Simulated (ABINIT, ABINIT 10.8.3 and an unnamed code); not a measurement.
# CaO (Lime): Bethe-Salpeter spectra with ABINIT

Aim: the absorption spectrum of CaO (Lime) with electron-hole interaction, and what each part of the kernel does.

Method: PBE and many-body steps on it, plane waves, in ABINIT 10.8.3 and the unnamed code.

### Step 1. Set-up

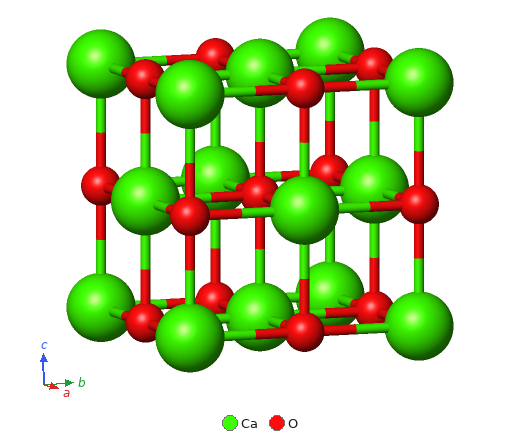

The starting structure, seen slightly off an axis (calcium green, oxygen red). This picture shows the conventional cell, with its axes. Some periodic images of atoms are drawn too.

The cell and positions come from the Crystallography Open Database and are kept as given unless a step says otherwise.

### Step 2. Empty states on the mesh, 6×6×6 mesh, 168 bands

This step: ABINIT 10.8.3; DFT, PBE, plane waves, norm-conserving pseudopotentials.

The sums over transitions need many empty states on a uniform mesh; this step solves for them.

The input, run.abi:

```
acell 3*1.0 Angstrom
rprim 
  -0.000000000000 2.406500000000 2.406500000000
  2.406500000000 -0.000000000000 2.406500000000
  2.406500000000 2.406500000000 -0.000000000000
ntypat 2
znucl 20 8
natom 2
typat 1 2
xred 
  0.000000000000 0.000000000000 0.000000000000
  0.500000000000 0.500000000000 0.500000000000
pp_dirpath "pseudos"
pseudos "Ca.upf, O.upf"
ecut 36
ngkpt 6 6 6
nshiftk 1
shiftk 0 0 0
kptopt 1
chksymbreak 0
irdden 1
istwfk *1
nband 168
prtvol 0
optdriver 6
gwr_task "HDIAGO"
paral_kgb 0
occopt 1
indata_prefix "in"
outdata_prefix "out"
tmpdata_prefix "tmp"
```

On the command line:

```bash
OMP_NUM_THREADS=1 mpirun -n 8 abinit run.abi > log
```

What it wrote:

```text
.Version 10.8.3 of ABINIT. v10.8.2 released Aug 2026.

 Symmetries : space group Fm -3 m (#225); Bravais cF (face-center cubic)
[... echo of the input left out ...]
== DATASET  1 ==================================================================
-   mpi_nproc: 8, omp_nthreads: 1 (-1 if OMP is not activated)

--- !DatasetInfo
iteration_state: {dtset: 1, }
dimensions: {natom: 2, nkpt: 16, mband: 168, nsppol: 1, nspinor: 1, nspden: 1, mpw: 1964, }
cutoff_energies: {ecut:  36.0, pawecutdg:  -1.0, }
[...]
Indirect band gap semiconductor
 Fundamental gap:     3.662 (eV)
   VBM:     5.064 (eV) at k: [ 0.0000E+00,  0.0000E+00,  0.0000E+00]
   CBM:     8.727 (eV) at k: [ 5.0000E-01,  5.0000E-01,  0.0000E+00]
 Direct gap:         4.037 (eV) at k: [ 5.0000E-01,  5.0000E-01,  0.0000E+00]

== END DATASET(S) ==============================================================
================================================================================

 -outvars: echo values of variables after computation  --------
           etotal      0.0000000000E+00
            nband         168
             nkpt          16
          spgroup         225
 [... the other variables as echoed above ...]

 Calculation completed.
```

Wall time 28 s (8 MPI ranks of Arm Neoverse N1, shared host); peak memory 2.1 GiB.

This step gave:

```
gap                                                           : 3.662 eV
k of the valence top                                          : 0, 0, 0
k of the conduction bottom                                    : 0.5, 0.5, 0
least direct gap                                              : 4.037 eV
k points computed                                             : 16
lowest point of the top converged band, above the valence top : 164.3910 eV
```

On this mesh the gap is 3.662 eV.

The density comes from a self-consistent run that is not shown.

### Step 3. Screening, 6×6×6 mesh, 160 bands, screening to 239.5 eV

The RPA dielectric matrix is built and inverted for each q.

This step: RPA screening on PBE, plane waves, norm-conserving pseudopotentials.

run.abi, as its differences from that of step 2:

```diff
@@ -20,10 +20,11 @@
 chksymbreak 0
-irdden 1
 istwfk *1
-nband 168
-prtvol 0
-optdriver 6
-gwr_task "HDIAGO"
-paral_kgb 0
 occopt 1
+irdwfk 1
+optdriver 3
+nband 160
+ecuteps 8.8
+inclvkb 2
+awtr 1
+symchi 1
 indata_prefix "in"
```

What it wrote:

```text
.Version 10.8.3 of ABINIT. v10.8.2 released Aug 2026.

 Symmetries : space group Fm -3 m (#225); Bravais cF (face-center cubic)
[... echo of the input left out ...]
== DATASET  1 ==================================================================
-   mpi_nproc: 8, omp_nthreads: 1 (-1 if OMP is not activated)

--- !DatasetInfo
iteration_state: {dtset: 1, }
dimensions: {natom: 2, nkpt: 16, mband: 160, nsppol: 1, nspinor: 1, nspden: 1, mpw: 1964, }
cutoff_energies: {ecut:  36.0, pawecutdg:  -1.0, }
[...]
--------------------------------------------------------------------------------
[... chi0 elements left out ...]
 For q-point:  0.000010 0.000020 0.000030
  dielectric constant =   3.5669
  dielectric constant without local fields =   3.9233

  Average fulfillment of the sum rule on Im[epsilon] for q-point    1 :     81.51  [%]
[... wings left out ...]
  q-point number  2        q = ( 0.166667, 0.000000, 0.000000) [r.l.u.]
--------------------------------------------------------------------------------
[... chi0 elements left out ...]
  Average fulfillment of the sum rule on Im[epsilon] for q-point    2 :     87.37  [%]

 [... 14 further q-points ...]
```

Wall time 3.1 min (8 MPI ranks); peak memory 1.7 GiB; 25 min of CPU time.

This step gave:

| Item | Value |
| --- | --- |
| ε∞ with local fields, on this mesh, along the program's q direction | 3.567 |
| the same without local fields | 3.923 |
| plasma frequency | 28.13 eV |
| plane waves in the screening matrix | 259 |

Local fields lower ε∞ by 9 %.

### Step 4. Self-energy, 6×6×6 mesh, 160 bands, screening to 239.5 eV

The self-energy is evaluated for the states that the input lists, and the levels follow from it, in one-shot runs by the linearised quasiparticle equation.

This step: G0W0 on PBE, plane waves, norm-conserving pseudopotentials.

run.abi, as its differences from that of step 3:

```diff
@@ -23,8 +23,17 @@
 irdwfk 1
-optdriver 3
+optdriver 4
 nband 160
+gwcalctyp 0
+ecutsigx 36
+symsigma 1
+nkptgw 2
+kptgw 
+  0.0000000000 0.0000000000 0.0000000000
+  0.5000000000 0.5000000000 0.0000000000
+bdgw 
+  6 12
+  7 10
 ecuteps 8.8
-inclvkb 2
-awtr 1
-symchi 1
+irdscr 1
+ppmodel 1
 indata_prefix "in"
```

What it wrote:

```text
.Version 10.8.3 of ABINIT. v10.8.2 released Aug 2026.

 Symmetries : space group Fm -3 m (#225); Bravais cF (face-center cubic)
[... echo of the input left out ...]
== DATASET  1 ==================================================================
-   mpi_nproc: 8, omp_nthreads: 1 (-1 if OMP is not activated)

--- !DatasetInfo
iteration_state: {dtset: 1, }
dimensions: {natom: 2, nkpt: 16, mband: 160, nsppol: 1, nspinor: 1, nspden: 1, mpw: 1964, }
cutoff_energies: {ecut:  36.0, pawecutdg:  -1.0, }
[...]
Band     E0 <VxcDFT>   SigX SigC(E0)      Z dSigC/dE  Sig(E)    E-E0       E
[...]
9   8.727 -11.430  -5.899  -4.196   0.850  -0.176 -10.295   1.134   9.861
       10  13.087 -16.112  -8.832  -4.890   0.833  -0.201 -14.121   1.991  15.078

== END DATASET(S) ==============================================================
================================================================================

 -outvars: echo values of variables after computation  --------
           etotal      0.0000000000E+00
            nband         160
             nkpt          16
          spgroup         225
 [... the other variables as echoed above ...]

 Calculation completed.
```

Run time: 30 s. Hardware: 8 MPI ranks; peak memory 2 GiB.

Numbers from this step:

| Item | Value |
| --- | --- |
| G0W0 gap on the points computed | 5.835 eV |
| starting gap on the mesh | 3.662 eV |
| k of the valence top | 0, 0, 0 |
| k of the conduction bottom | 0.5, 0.5, 0 |
| least direct G0W0 gap on the computed points | 6.24 eV |

The gap on the mesh goes from 3.66 eV to 5.84 eV, a correction of +2.17 eV.

The gap opens by 2.173 eV; the next steps shift the empty bands rigidly by 2.173 eV.

### Step 5. Excitons

Light makes an electron and a hole together. The Bethe-Salpeter equation adds their screened attraction and their exchange, in a window of bands around the gap.

This step: Bethe-Salpeter equation on PBE with a scissors shift, plane waves, norm-conserving pseudopotentials.

run.abi, as its differences from that of step 4:

```diff
@@ -23,17 +23,17 @@
 irdwfk 1
-optdriver 4
-nband 160
-gwcalctyp 0
-ecutsigx 36
-symsigma 1
-nkptgw 2
-kptgw 
-  0.0000000000 0.0000000000 0.0000000000
-  0.5000000000 0.5000000000 0.0000000000
-bdgw 
-  6 12
-  7 10
-ecuteps 8.8
+optdriver 99
+bs_calctype 1
+mbpt_sciss 2.173 eV
+bs_loband 6
+nband 11
+bs_exchange_term 1
+bs_coulomb_term 11
+bs_coupling 0
+bs_algorithm 1
+bs_freq_mesh 0 12 0.1 eV
+zcut 0.15 eV
+ecuteps 4
+ecutwfn 18
+inclvkb 2
 irdscr 1
-ppmodel 1
 indata_prefix "in"
```

What it wrote:

```text
.Version 10.8.3 of ABINIT. v10.8.2 released Aug 2026.

 Symmetries : space group Fm -3 m (#225); Bravais cF (face-center cubic)
[... echo of the input left out ...]
== DATASET  1 ==================================================================
-   mpi_nproc: 8, omp_nthreads: 1 (-1 if OMP is not activated)

--- !DatasetInfo
iteration_state: {dtset: 1, }
dimensions: {natom: 2, nkpt: 16, mband: 11, nsppol: 1, nspinor: 1, nspden: 1, mpw: 701, }
cutoff_energies: {ecut:  18.0, pawecutdg:  -1.0, }
electrons: {nelect:   1.60000000E+01, charge:   0.00000000E+00, occopt:   1.00000000E+00, tsmear:   1.00000000E-02, }

 Exciton: Calculation of dielectric properties by solving the Bethe-Salpeter equation
 in frequency domain and reciprocal space on a transitions basis set.
 Based on a program developed by L. Reining, V. Olevano, F. Sottile,
 S. Albrecht, and G. Onida. Incorporated in ABINIT by M. Giantomassi.

.Using double precision arithmetic ; gwpc =  8

[... cell and pseudopotentials left out ...]
--------------------------------------------------------------------------------

 ==== K-mesh for the wavefunctions ====
 Number of points in the irreducible wedge :    16
[... list of points left out ...]
 Together with 48 symmetry operations and time-reversal symmetry
 yields   216 points in the full Brillouin Zone.

 ==== Q-mesh for the screening function ====
 Number of points in the irreducible wedge :    16
[... list of points left out ...]
 Together with 48 symmetry operations and time-reversal symmetry
 yields   216 points in the full Brillouin Zone.

 vcoul_init : cutoff-mode = AUXILIARY_FUNCTION
 q-points for optical limit:   1
     1)      0.000010    0.000020    0.000030
 setmesh: FFT mesh size selected  =    18x   18x   18
          total number of points  =         5832

 ==== Fundamental parameters for the solution of the Bethe-Salpeter equation: ====
 Algorithm: Direct diagonalization.
 Dimension of the v, W matrices,  npweps  = 65
 Cutoff for the wavefunctions,    npwwfn  = 701
 Number of k-points in the IBZ,   nkibz   = 16
 Highest empty band included,     nband   = 11
 === Spin UP ===
 Number of resonant transitions          1944
 Lowest occupied state                   6
 Highest occupied state                  8
 Lowest unoccupied state                 9
 Highest unoccupied state                11
 Minimum frequency [eV]           Emin    =   0.00
 Maximum frequency [eV]           Emax    =  12.00
 Frequency step [eV]              dE      =   0.10
 Lorentzian broadening [eV]       eta     =   0.15
 RPA L0 with KS energies and KS wavefunctions
 Scissors operator energy [eV] =          2.17
 Local fields effects (v term) included
 Excitonic effects (W term) included
 Full W_GG' included
 W is read from an external SCR file
 Resonant-only calculation (Hermitian case)

 Calculating epsilon_Macro(q-->0,w), along the following directions:
 q = (  0.835746  0.000000  0.000000) [r.l.u.]
 q = (  0.000000  0.835746  0.000000) [r.l.u.]
 q = (  0.000000  0.000000  0.835746) [r.l.u.]
 q = (  0.000000  0.723777  0.723777) [r.l.u.]
 q = (  0.723777  0.000000  0.723777) [r.l.u.]
 q = (  0.723777  0.723777  0.000000) [r.l.u.]
 Number of electrons calculated from density =   15.9898; Expected =   16.0000
 average of density, n =  0.085008
 r_s =    1.4109
 omega_plasma =   28.1245 [eV]

. Writing resonant excitonic Hamiltonian on file out_BSR; file size=   0.03 [Gb].
 Direct diagonalization of the resonant excitonic Hamiltonian, Matrix size= 1944
. Using LAPACK sequential version.
 Excitonic eigenvalues in eV up to n=   32
   5.53366   5.53532   5.53579   5.53730   5.57480   5.57577   5.97746   5.97942
   5.99655   5.99902   6.00032   6.00203   6.04484   6.04494   6.04583   6.05172
   6.05234   6.05246   6.22165   6.22193   6.22198   6.45616   6.45866   6.50245
   6.53470   6.53921   6.54366   6.56710   6.56830   6.57059   6.60828   6.61105

 First excitonic eigenvalue=    5.53 [eV]
 Last  excitonic eigenvalue=   13.48 [eV]

 GW  direct gap       6.21  0.00 [eV]
 EXC direct gap       5.53  0.00 [eV]
 EXC binding energy   0.68  0.00 [eV]

 Excitonic eigenvalues up to the GW energy gap [eV]
  1 (  5.53  0.00)
  2 (  5.54  0.00)
  3 (  5.54  0.00)
  4 (  5.54  0.00)
  5 (  5.57  0.00)
  6 (  5.58  0.00)
[...]
16 (  6.05  0.00)
 17 (  6.05  0.00)
 18 (  6.05  0.00)

 Macroscopic dielectric function:
 omega [eV] <KS_RPA_nlf>  <GW_RPA_nlf>  <BSE>
   0.0000   2.6730   0.0000   2.2649   0.0000   2.4963   0.0000
   0.1000   2.6734   0.0012   2.2651   0.0005   2.4966   0.0008
   0.2000   2.6746   0.0024   2.2656   0.0010   2.4974   0.0016
   0.3000   2.6766   0.0037   2.2664   0.0015   2.4988   0.0025
   0.4000   2.6794   0.0049   2.2675   0.0019   2.5007   0.0033
   0.5000   2.6831   0.0062   2.2690   0.0024   2.5032   0.0042
   0.6000   2.6876   0.0074   2.2708   0.0029   2.5062   0.0050
   0.7000   2.6930   0.0088   2.2729   0.0034   2.5099   0.0059
   0.8000   2.6993   0.0101   2.2753   0.0039   2.5141   0.0068
   0.9000   2.7065   0.0115   2.2781   0.0045   2.5189   0.0077

 Writing KS-RPA macroscopic dielectric function without local fields to file: out_RPA_NLF_MDF
 Writing GW-RPA macroscopic dielectric function without local fields to file: out_GW_NLF_MDF
 Writing EXC Macroscopic dielectric function to file: out_EXC_MDF

== END DATASET(S) ==============================================================
================================================================================

 -outvars: echo values of variables after computation  --------
           etotal      0.0000000000E+00
            nband          11
             nkpt          16
          spgroup         225
 [... the other variables as echoed above ...]

 Calculation completed.
```

The job ended after 95 s (8 MPI ranks; peak memory 0.61 GiB; 13 min of CPU time).

Numbers from this step:

```
direct gap of the transition levels                            : 6.209 eV
transitions in the window                                      : 1944
first strong exciton (over a fiftieth of the strongest listed) : 5.534 eV
lowest state                                                   : 5.534 eV
binding of the lowest state below the direct gap               : 0.6758 eV
Coulomb term of one mesh cell                                  : 0.6302 eV
```

The binding is 1.1 times the screened Coulomb term of one mesh cell (0.63 eV), so it is not shown settled.

The lowest state lies at 5.534 eV, 0.676 eV under the direct gap.

Lines within 3 meV are set at the lowest of them, and the highest group, which the list may cut short, is left out; lines within 3 meV are set at the lowest of them, and the highest group, which the list may cut short, is left out. Exciton lines, with heights relative to the strongest:

| position (eV) | lines merged | oscillator strength, relative |
| --- | --- | --- |
| 5.534 | 4 | 83 |
| 5.575 | 2 | 23 |
| 5.978 | 2 | 45 |
| 5.997 | 4 | 100 |

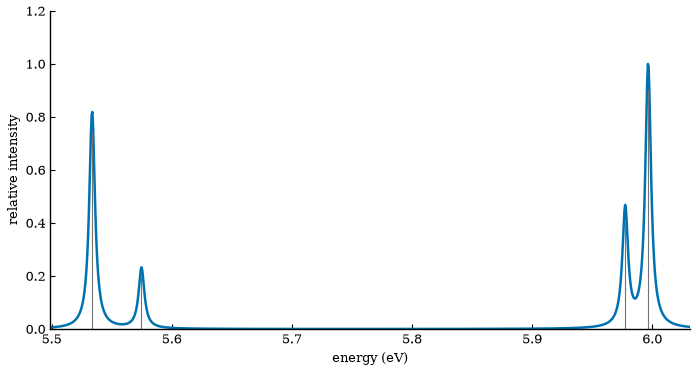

The exciton spectrum, broadened with Lorentzians of width 0.0058 eV; bars mark the lines.

The ε₂ has structure finer than the step of the table below, so its rows give means over 0.5 eV, whole bins alone (the curve runs from 0 to 11.9 eV). Peaks (eV: height): BSE 6.00: 3.88, 6.60: 3.99, 7.30: 6.99, 8.70: 5.04, 10.40: 2.99; no electron-hole interaction 7.30: 2.66, 8.20: 5.07, 9.90: 5.05, 11.30: 4.11; Kohn-Sham, no shift 5.10: 2.74, 6.10: 5.09, 7.70: 5.18, 9.10: 4.11, 9.70: 3.18.

Mean over the three Cartesian directions of q; broadening 0.15 eV; transition window only. Limits: finite bands, cutoff and mesh; exciton not shown settled in the k mesh. Table of ε₂ by photon energy; means over each step:

| photon energy (eV) | BSE | no electron-hole interaction | Kohn-Sham, no shift |
| --- | --- | --- | --- |
| 0.5 | 0.00418 | 0.00242 | 0.00620 |
| 1.0 | 0.00864 | 0.00500 | 0.0130 |
| 1.5 | 0.0137 | 0.00778 | 0.0212 |
| 2.0 | 0.0198 | 0.0110 | 0.0323 |
| 2.5 | 0.0277 | 0.0147 | 0.0491 |
| 3.0 | 0.0386 | 0.0195 | 0.0808 |
| 3.5 | 0.0553 | 0.0257 | 0.181 |
| 4.0 | 0.0837 | 0.0344 | 0.745 |
| 4.5 | 0.144 | 0.0478 | 1.37 |
| 5.0 | 0.367 | 0.0718 | 1.98 |
| 5.5 | 1.78 | 0.131 | 2.09 |
| 6.0 | 3.07 | 0.533 | 4.24 |
| 6.5 | 3.27 | 1.14 | 2.12 |
| 7.0 | 4.36 | 1.70 | 2.72 |
| 7.5 | 3.89 | 2.08 | 4.38 |
| 8.0 | 1.64 | 3.54 | 3.33 |
| 8.5 | 3.66 | 3.13 | 3.71 |
| 9.0 | 3.30 | 1.96 | 3.87 |
| 9.5 | 1.93 | 3.96 | 2.83 |
| 10.0 | 2.25 | 3.97 | 1.46 |
| 10.5 | 2.76 | 3.44 | 0.550 |
| 11.0 | 1.90 | 3.88 | 0.181 |
| 11.5 | 1.01 | 3.11 | 0.0920 |

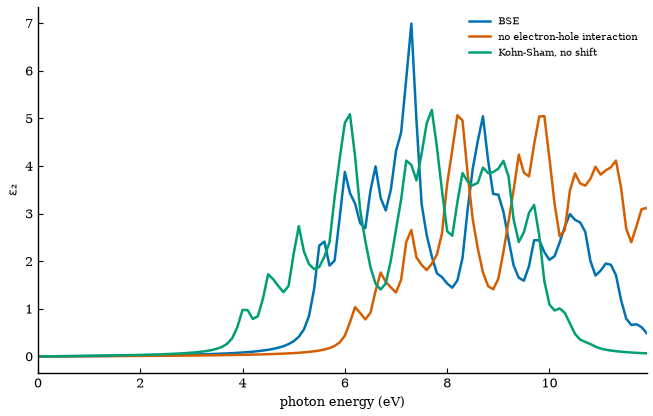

ε₂, plotted against photon energy.

### Step 6. Triplet (no exchange term)

run.abi, as its differences from that of step 5:

```diff
@@ -28,3 +28,3 @@
 nband 11
-bs_exchange_term 1
+bs_exchange_term 0
 bs_coulomb_term 11
@@ -32,3 +32,3 @@
 bs_algorithm 1
-bs_freq_mesh 0 12 0.1 eV
+bs_freq_mesh 0 10 0.1 eV
 zcut 0.15 eV
```

What it wrote:

```text
.Version 10.8.3 of ABINIT. v10.8.2 released Aug 2026.

 Symmetries : space group Fm -3 m (#225); Bravais cF (face-center cubic)
[... echo of the input left out ...]
== DATASET  1 ==================================================================
-   mpi_nproc: 8, omp_nthreads: 1 (-1 if OMP is not activated)

--- !DatasetInfo
iteration_state: {dtset: 1, }
dimensions: {natom: 2, nkpt: 16, mband: 11, nsppol: 1, nspinor: 1, nspden: 1, mpw: 701, }
cutoff_energies: {ecut:  18.0, pawecutdg:  -1.0, }
electrons: {nelect:   1.60000000E+01, charge:   0.00000000E+00, occopt:   1.00000000E+00, tsmear:   1.00000000E-02, }

 Exciton: Calculation of dielectric properties by solving the Bethe-Salpeter equation
 in frequency domain and reciprocal space on a transitions basis set.
 Based on a program developed by L. Reining, V. Olevano, F. Sottile,
 S. Albrecht, and G. Onida. Incorporated in ABINIT by M. Giantomassi.

.Using double precision arithmetic ; gwpc =  8

[... cell and pseudopotentials left out ...]
--------------------------------------------------------------------------------

 ==== K-mesh for the wavefunctions ====
 Number of points in the irreducible wedge :    16
[... list of points left out ...]
 Together with 48 symmetry operations and time-reversal symmetry
 yields   216 points in the full Brillouin Zone.

 ==== Q-mesh for the screening function ====
 Number of points in the irreducible wedge :    16
[... list of points left out ...]
 Together with 48 symmetry operations and time-reversal symmetry
 yields   216 points in the full Brillouin Zone.

 vcoul_init : cutoff-mode = AUXILIARY_FUNCTION
 q-points for optical limit:   1
     1)      0.000010    0.000020    0.000030
 setmesh: FFT mesh size selected  =    18x   18x   18
[...]
average of density, n =  0.085008
 r_s =    1.4109
 omega_plasma =   28.1245 [eV]

. Writing resonant excitonic Hamiltonian on file out_BSR; file size=   0.03 [Gb].
 Direct diagonalization of the resonant excitonic Hamiltonian, Matrix size= 1944
. Using LAPACK sequential version.
 Excitonic eigenvalues in eV up to n=   32
   5.52334   5.52705   5.52827   5.53202   5.57158   5.57266   5.96521   5.96733
   5.98591   5.99002   5.99197   5.99449   6.04423   6.04431   6.04474   6.05170
   6.05223   6.05236   6.20822   6.20867   6.20874   6.44374   6.45611   6.50050
   6.52381   6.52821   6.53439   6.55555   6.56148   6.56305   6.60367   6.60675

 First excitonic eigenvalue=    5.52 [eV]
 Last  excitonic eigenvalue=   12.52 [eV]

 GW  direct gap       6.21  0.00 [eV]
 EXC direct gap       5.52  0.00 [eV]
 EXC binding energy   0.69  0.00 [eV]

 Excitonic eigenvalues up to the GW energy gap [eV]
  1 (  5.52  0.00)
  2 (  5.53  0.00)
  3 (  5.53  0.00)
[...]
20 (  6.21  0.00)
 21 (  6.21  0.00)

 Macroscopic dielectric function:
 omega [eV] <KS_RPA_nlf>  <GW_RPA_nlf>  <BSE>
   0.0000   2.6730   0.0000   2.2649   0.0000   2.5260   0.0000
   0.1000   2.6734   0.0012   2.2651   0.0005   2.5263   0.0009
   0.2000   2.6746   0.0024   2.2656   0.0010   2.5272   0.0017
[...]
0.8000   2.6993   0.0101   2.2753   0.0039   2.5449   0.0072
   0.9000   2.7065   0.0115   2.2781   0.0045   2.5500   0.0081

 Writing KS-RPA macroscopic dielectric function without local fields to file: out_RPA_NLF_MDF
 Writing GW-RPA macroscopic dielectric function without local fields to file: out_GW_NLF_MDF
 Writing EXC Macroscopic dielectric function to file: out_EXC_MDF

== END DATASET(S) ==============================================================
================================================================================

 -outvars: echo values of variables after computation  --------
           etotal      0.0000000000E+00
            nband          11
             nkpt          16
          spgroup         225
 [... the other variables as echoed above ...]

 Calculation completed.
```

Run time: 93 s. Hardware: 8 MPI ranks; peak memory 0.61 GiB.

The lowest triplet lies at 5.523 eV; without spin-orbit coupling triplets are dark, so no spectrum is read.

(Part 1 of 3 ends here.)

[Paths, hosts, dates, memory and timing lines, banners, echoed tables and standing remarks are left out of the program output.]

[Logs are printed without paths, hosts, clocks, repeated set-up lines and the standing remarks that a program may print on its own settings, such as how far it seeks lower states.]

[Runs of the session that timed out or met a known fault of the program may be left out.]

[Hosts, paths, dates, database ids (printed as entryN), source tags and the programs' standing remarks are cut or masked in the printed files.]

[G0W0 gaps are taken among the corrected bands and points alone; a level outside them can change the order at an edge.]

[Where the unnamed code stands beside ABINIT at settings called matched, ABINIT's density can come from a denser mesh and the files from another edition; pairs whose starting gaps differed by over 0.03 eV were left out, so agreement reads better than it is.]
